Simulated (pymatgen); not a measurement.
# What a change of the lattice constants does to the lines of GeS

GeS in the orthorhombic space group Cmcm, a = 3.868 Å, b = 11.058 Å and c = 3.862 Å (computed by DFT). Kinematic patterns for Cu Kα₁ radiation (1.5406 Å), computed for this cell and for copies with all axes scaled by −1.0 % and +1.0 %.

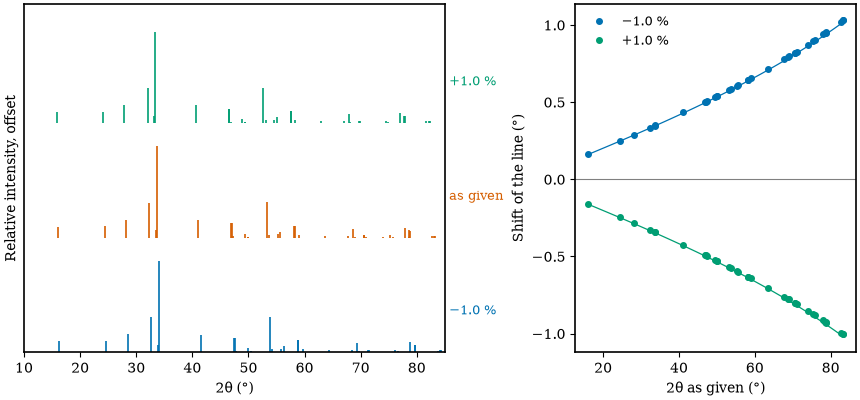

When every axis shrinks by 1.0 %, (020) at 16.02° moves by 0.16° and (133) at 83.27° by 1.03°. Differentiating Bragg's law gives Δ(2θ) = −2 tan θ · Δd/d (the curves on the right), so the same strain shifts lines at high angles most. That's why lattice constants are best taken from them. Whether GeS takes this structure at room conditions isn't tested here.

What the underlying runs cost (pymatgen, X-ray powder pattern, GeS): 3 runs, 1.2 s each, on 1 thread of Arm Neoverse V2, shared host.
